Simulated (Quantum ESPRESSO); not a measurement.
# How volume changes the magnetism of FeGe

FeGe (space group P2₁3, No. 198); a = 4.700 Å. Two magnetic states were followed over a range of volumes, calculated in Quantum ESPRESSO with the PBE functional (a plane-wave cutoff of 544 eV and 8 × 8 × 8 k-points); the cell was scaled and nothing relaxed.

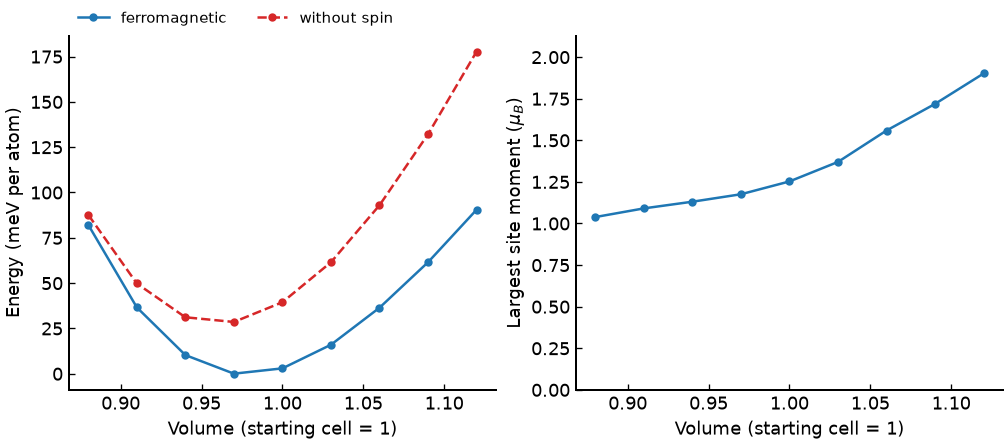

Of the states tried, the ferromagnetic one is lowest at every volume. In the ferromagnetic state the largest moment grows from 1.04 to 1.90 μB as the cell expands from 0.88 to 1.12. The magnetic state wants more room: its energy is lowest near 0.98, that without spin near 0.96. This is the magnetovolume effect. The real crystal takes a spiral order below about 280 K (arXiv:1705.03397), which collinear runs can't give.

Wall times in the study that this comes from, which may hold more runs than are used here (Quantum ESPRESSO's pw.x, SCF, FeGe, 8 atoms, k-mesh 8×8×8, cutoff 544.2 eV), all on 4 MPI ranks of Arm Neoverse V1, shared host:

| level | runs | wall time |
| --- | --- | --- |
| PBE, spin-polarised | 9 | 2.4 to 3.7 min each |
| PBE | 9 | 58 to 83 s each |

[This study's Quantum ESPRESSO runs used version 7.5.]
